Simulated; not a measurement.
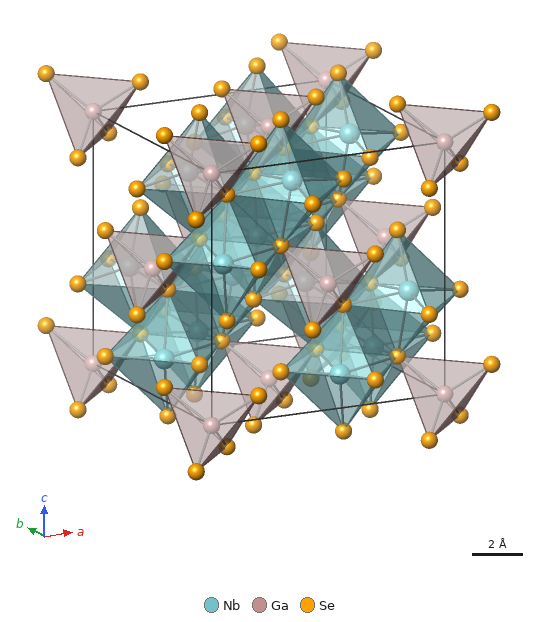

Fig. 1: The structure as given in the input (polyhedral view of the cell 4 times as large as that of the calculation, set on its symmetry axes, seen slightly off an axis; polyhedra are completed across the faces of the cell).

Single-point calculation, with input and output: Nb4GaSe8 (part 1 of 2)

System: Nb4GaSe8 (F-43m, 13 atoms in the cell).
Method: DFT, PBE, plane waves, PAW, no spin polarisation.

The structure derives from an entry of the Crystallography Open Database. The geometry comes from this level: r2SCAN. Figures and captions count atoms from 1; the log counts them from 0 in places.

## The input
```yaml
crystal:
  lattice:
    - [0.0, 5.2444872575, 5.2444872575]
    - [5.2444872575, 0.0, 5.2444872575]
    - [5.2444872575, 5.2444872575, 0.0]
  atoms:
    - { symbol: Nb, position: [0.3972676456, 0.3972676456, 0.3972676456] }
    - { symbol: Nb, position: [0.8081970633, 0.3972676456, 0.3972676456] }
    - { symbol: Nb, position: [0.3972676456, 0.3972676456, 0.8081970633] }
    - { symbol: Nb, position: [0.3972676456, 0.8081970633, 0.3972676456] }
    - { symbol: Ga, position: [0.0, 0.0, 0.0] }
    - { symbol: Se, position: [0.6343191851, 0.6343191851, 0.6343191851] }
    - { symbol: Se, position: [0.0970424447, 0.6343191851, 0.6343191851] }
    - { symbol: Se, position: [0.6343191851, 0.6343191851, 0.0970424447] }
    - { symbol: Se, position: [0.6343191851, 0.0970424447, 0.6343191851] }
    - { symbol: Se, position: [0.1339936233, 0.1339936233, 0.1339936233] }
    - { symbol: Se, position: [0.5980191302, 0.1339936233, 0.1339936233] }
    - { symbol: Se, position: [0.1339936233, 0.1339936233, 0.5980191302] }
    - { symbol: Se, position: [0.1339936233, 0.5980191302, 0.1339936233] }
kpoints:
  mp_grid: { grid: [4, 4, 4] }
  band_path:
    path:
      - [[0.0, 0.0, 0.0], [-0.5, -0.5, -8.353931357902e-34], [-0.375, -0.375, 0.25]]
      - [[-0.375, 2.527656131884e-17, 0.375], [0.0, 0.0, 0.0], [5.07120872566e-18, 5.07120872566e-18, 0.5], [-0.5, -0.25, 0.25], [-0.5, -0.5, -8.353931357902e-34]]
    npoints: 10
hamiltonian:
  xc: pbe
scf:
  occupations: { method: fermi_dirac, width: 0.02 }
  n_extra_bands: 7
output:
  forces: true
  stress: true
  eigenvalues: true
  write_density: true
  write_potential: true
  elf: true
  volumetric_format: npy
```

Run as:
```bash
dft run input.yaml --threads 8 --pin off --max-ram 20275MiB --backend cpu --events-out ev --progress --plain --runs-dir out
```

## Log
```
scf.n_extra_bands = 7 over 97 filled bands (N_el = 193.0): the run solves 104 bands
Engine: dft, x86_64-unknown-linux-gnu
Pseudopotentials: kind: paw
Pseudopotential: Nb, paw, valence charge 13, recommended cutoff 420 eV (normal), Nb.paw
Pseudopotential: Ga, paw, valence charge 13, recommended cutoff 420 eV (normal), Ga.paw
Pseudopotential: Se, paw, valence charge 16, recommended cutoff 420 eV (normal), Se.paw
Functional definition: PBE
  parameter kappa = 0.804
  parameter beta = 0.06672455060314922
  exchange = pbe_x(kappa = kappa, mu = beta*pi^2/3)
  correlation = pbe_c(beta = beta)
Crystal: 13 atoms, lattice volume = 288.496 Å³
Basis set: ecut = 420 eV, 5673 PW (Γ), exchange–correlation on 100×100×100 points (8 copies of the dense FFT grid, shifted against one another)
Bands: 104, of which v1, the nominal top of the filled ones, is band 97 counted from 1 (96 counted from 0)
Symmetry: 24 space group operations
Space group: F-43m (ITA 216), of the structure as read, at distance tolerance 6.6e-5 Å
k-points: 8 of 64 (time reversal used)
Non-local potential: Nb, projectors of the file, l = 0: 3, l = 1: 2, l = 2: 2, l = 3: 1
Non-local potential: Ga, projectors of the file, l = 0: 2, l = 1: 2, l = 2: 3, l = 3: 1
Non-local potential: Se, projectors of the file, l = 0: 2, l = 1: 2, l = 2: 3, l = 3: 1
PAW form: soft (Blöchl's): semilocal exchange-correlation on the pseudo side does not see the compensation charge
PAW one-centre angular grid: Nb, 590 points (default); XC on 64 Gauss nodes
PAW one-centre angular grid: Ga, 590 points (default); XC on 64 Gauss nodes
PAW one-centre angular grid: Se, 590 points (default); XC on 64 Gauss nodes
Initial density: superposition of atomic densities (neutral atoms: chi_scale 0, normalization atom), corrected by the library's trained network
Initial wavefunctions: pseudopotential atomic-orbital guess
Functional: x = pbe(κ = 0.804, μ = 0.2195149727645171), c = pbe(β = 0.06672455060314922)
SCF iter   1: F=—  HF=-65755.466871 eV  |F-HF|=—  |Δ(HF+E_count)|=         —  Δρ=2.60e-3  dr2=7.54e-3  ethr=1.77e-3  ⟨swp⟩=6.0  Hψ=3153  notcnv=0
preconditioner: auto → LDOS  [insulator: Δε(μ)=0.109 eV  Ē_g=8.003 eV  σ=0.020 eV  W_gap=0.75  n_scr=64 (ndim 8)  ℏωp=19.7 eV  f_vac=0.041  D(μ)=8.83/eV (n_scr^D=58)  ε∞_Penn≈7.0  β→1.0]
SCF iter   2: F=—  HF=-65755.480833 eV  |F-HF|=—  |Δ(HF+E_count)|=   1.40e-2  Δρ=6.73e-4  dr2=1.92e-3  ethr=3.91e-6  ⟨swp⟩=2.6  Hψ=1895  notcnv=0  defer=8
SCF iter   3: F=—  HF=-65755.480458 eV  |F-HF|=—  |Δ(HF+E_count)|=   3.75e-4  Δρ=2.70e-4  dr2=2.72e-4  ethr=9.96e-7  ⟨swp⟩=2.0  Hψ=1284  notcnv=0  defer=8
SCF iter   4: F=—  HF=-65755.480378 eV  |F-HF|=—  |Δ(HF+E_count)|=   7.98e-5  Δρ=9.57e-5  dr2=2.62e-5  ethr=1.41e-7  ⟨swp⟩=2.0  Hψ=1148  notcnv=0  defer=8
SCF iter   5: F=—  HF=-65755.480259 eV  |F-HF|=—  |Δ(HF+E_count)|=   1.18e-4  Δρ=1.94e-5  dr2=7.45e-7  ethr=1.36e-8  ⟨swp⟩=2.0  Hψ=1244  notcnv=0  defer=8
SCF iter   6: F=-65755.480260 eV  HF=-65755.480260 eV  |F-HF|=4.30e-8  |Δ(HF+E_count)|=   4.01e-7  Δρ=6.73e-6  dr2=6.61e-8  ethr=5.18e-11  ⟨swp⟩=11.6  Hψ=6919  notcnv=0
SCF 1 converged in 6 iterations: F = -65755.480260 eV  dr2 = 6.61e-8
  greatest PAW one-centre occupation: 1.000 electrons in one spin orbital (limit 2), on the Se atom at site 7 (counted from 0), in its partial waves of l = 2
```

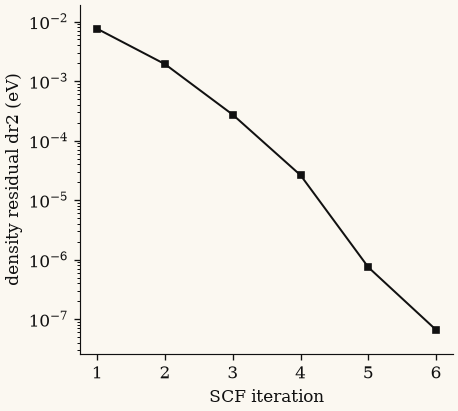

Fig. 2: Convergence of the self-consistent field: density residual dr2 against the SCF iteration. The residual falls at every step.

```
NSCF: frozen V_eff on 62 k-points
SCF converged after 6 iterations
Free energy (F): -65755.480260 eV
Harris-Foulkes:  -65755.480260 eV  (|F-HF|=4.30e-8)
Internal energy: -65755.469068 eV  (E = F + TS)
E sigma→0 (E₀):  -65755.474664 eV
Entropy (-TS):   -0.011192 eV (-0.861 meV/atom)
Fermi energy:    10.989567 eV
--- Per-component energies (eV) ---
  E_band       = -3438.762980
  E_kinetic    = 2641.867850
  E_local      = -24775.131804  (includes V_loc(G=0)·N_el)
  E_nonlocal   = -3862.214165
  E_hartree    = 11671.820180
  E_xc         = -1606.071645
  E_vxc        = -1697.065962  (∫ρ·V_xc dr)
  E_paw        = -29573.392049  (= ΣΔE_a)
  E_vpaw       = 910.126080  (= ΣTr[D̂ρ^β])
  E_aug_tail   = -0.004710  (compensation charges beyond the density's cutoff)
  E_ewald      = -20252.342724
  E_smearing   = -0.011192  (= −TS)
  E_closure    = 0.000000  (closes the sum)
  Σ components = -65755.480260   (vs F -65755.480260, Δ=0.00e0)
--- Forces (eV/Å), atoms counted from 1 ---
  atom   1  Nb    -0.06698364    -0.06698364    -0.06698364
  atom   2  Nb    -0.06698364     0.06698364     0.06698364
  atom   3  Nb     0.06698364     0.06698364    -0.06698364
  atom   4  Nb     0.06698364    -0.06698364     0.06698364
  atom   5  Ga     0.00000000    -0.00000000     0.00000000
  atom   6  Se     0.13275415     0.13275415     0.13275415
  atom   7  Se     0.13275415    -0.13275415    -0.13275415
  atom   8  Se    -0.13275415    -0.13275415     0.13275415
  atom   9  Se    -0.13275415     0.13275415    -0.13275415
  atom  10  Se     0.15095074     0.15095074     0.15095074
  atom  11  Se     0.15095074    -0.15095074    -0.15095074
  atom  12  Se    -0.15095074    -0.15095074     0.15095074
  atom  13  Se    -0.15095074     0.15095074    -0.15095074
  max |Σ_I F_I| component: 1.67e-16 eV/Å
--- Stress (GPa, compression-positive) ---
        1.311874       0.000000      -0.000000
        0.000000       1.311874       0.000000
       -0.000000       0.000000       1.311874
  P = ⅓ Tr σ = 1.3119 GPa (13.119 kbar)
--- Band table (eV; the first three rows and the last of 8) ---
  k-point 0: bands = ["-44.4075", "-44.3546", "-44.3546", "-44.3546", "-36.8295", "-36.8285", "-36.8285", "-36.8285", "-36.8024", "-36.8024", "-36.8023", "-36.8023", "-36.8023", "-36.8011", "-36.8011", "-36.8011", "-36.7491", "-36.7491", "-36.7480", "-36.7480", "-36.7480", "-36.7474", "-36.7474", "-36.7474", "-36.7449", "-36.7439", "-36.7439", "-36.7439", "-36.7294", "-36.7294", "-36.7291", "-36.7291", "-36.7291", "-36.7289", "-36.7289", "-36.7289", "-36.7277", "-36.7277", "-36.7277", "-36.7275", "-36.7275", "-36.7273", "-36.7273", "-36.7273", "-20.8322", "-20.6030", "-20.6030", "-20.6030", "-20.4936", "-20.4936", "-20.3409", "-20.3409", "-20.3409", "-20.3385", "-20.3385", "-20.3385", "-4.5444", "-4.5444", "-4.5444", "-4.4168", "-4.4168", "-3.3895", "-2.1491", "-1.9670", "-1.9670", "-1.9670", "-1.7979", "-1.7979", "-1.7979", "3.2693", "5.1967", "5.1967", "5.1967", "5.7925", "6.5075", "6.5075", "7.6476", "7.6476", "7.6476", "7.9689", "7.9689", "7.9689", "8.0631", "8.0631", "8.1374", "8.1374", "8.1374", "8.7373", "8.8847", "8.8847", "8.8847", "9.9374", "9.9374", "9.9539", "9.9539", "9.9539", "11.0762", "11.0762", "11.0762", "11.7462", "13.1829", "13.1829", "13.1829", "13.2099"]
  k-point 1: bands = ["-44.4073", "-44.3547", "-44.3546", "-44.3546", "-36.8295", "-36.8285", "-36.8285", "-36.8285", "-36.8024", "-36.8024", "-36.8023", "-36.8022", "-36.8022", "-36.8012", "-36.8012", "-36.8011", "-36.7491", "-36.7491", "-36.7484", "-36.7484", "-36.7480", "-36.7474", "-36.7471", "-36.7471", "-36.7449", "-36.7439", "-36.7439", "-36.7439", "-36.7294", "-36.7294", "-36.7292", "-36.7292", "-36.7291", "-36.7289", "-36.7289", "-36.7288", "-36.7277", "-36.7277", "-36.7277", "-36.7276", "-36.7276", "-36.7274", "-36.7274", "-36.7274", "-20.8277", "-20.6020", "-20.6008", "-20.6008", "-20.4931", "-20.4931", "-20.3446", "-20.3432", "-20.3432", "-20.3409", "-20.3389", "-20.3389", "-4.5489", "-4.5443", "-4.5443", "-4.4169", "-4.4169", "-3.2156", "-2.2634", "-2.0949", "-1.9735", "-1.9735", "-1.8335", "-1.7946", "-1.7946", "3.5974", "5.4549", "5.4549", "5.6513", "5.7819", "6.4284", "6.4284", "6.9622", "7.4052", "7.4052", "7.7098", "7.8497", "7.8497", "7.9919", "8.0079", "8.0079", "8.2461", "8.2461", "8.7263", "8.7949", "8.7949", "9.0965", "9.3973", "9.7072", "9.7072", "10.2298", "10.2298", "11.1539", "11.1539", "11.1603", "11.9223", "12.8842", "12.8842", "13.2490", "13.2490"]
  k-point 2: bands = ["-44.4072", "-44.3549", "-44.3546", "-44.3546", "-36.8294", "-36.8286", "-36.8285", "-36.8285", "-36.8024", "-36.8024", "-36.8023", "-36.8022", "-36.8022", "-36.8013", "-36.8013", "-36.8011", "-36.7490", "-36.7490", "-36.7487", "-36.7487", "-36.7480", "-36.7475", "-36.7469", "-36.7469", "-36.7448", "-36.7440", "-36.7439", "-36.7439", "-36.7293", "-36.7293", "-36.7292", "-36.7292", "-36.7291", "-36.7289", "-36.7289", "-36.7288", "-36.7277", "-36.7277", "-36.7277", "-36.7276", "-36.7276", "-36.7275", "-36.7274", "-36.7274", "-20.8232", "-20.6010", "-20.5986", "-20.5986", "-20.4926", "-20.4926", "-20.3508", "-20.3460", "-20.3460", "-20.3409", "-20.3390", "-20.3390", "-4.5529", "-4.5441", "-4.5441", "-4.4169", "-4.4169", "-2.8357", "-2.6550", "-2.2123", "-1.9799", "-1.9799", "-1.8003", "-1.7914", "-1.7914", "4.0199", "5.7942", "5.9283", "5.9283", "6.0880", "6.2706", "6.2706", "6.7611", "6.9080", "6.9080", "7.1887", "7.6856", "7.6856", "7.8872", "7.9382", "8.0482", "8.0482", "8.3712", "8.3712", "8.9932", "8.9932", "9.2712", "9.4091", "9.4091", "9.5507", "10.3453", "10.3453", "11.1278", "11.1723", "11.1723", "11.9476", "12.8238", "12.8238", "13.1974", "13.1974"]
```

Run time: the PBE band structure behind this (13 atoms in its input) took 13 s on 8 threads of AMD EPYC 7R13 (Zen 3), with a peak memory of 2.4 GiB. The host was shared, and the program was a development build.
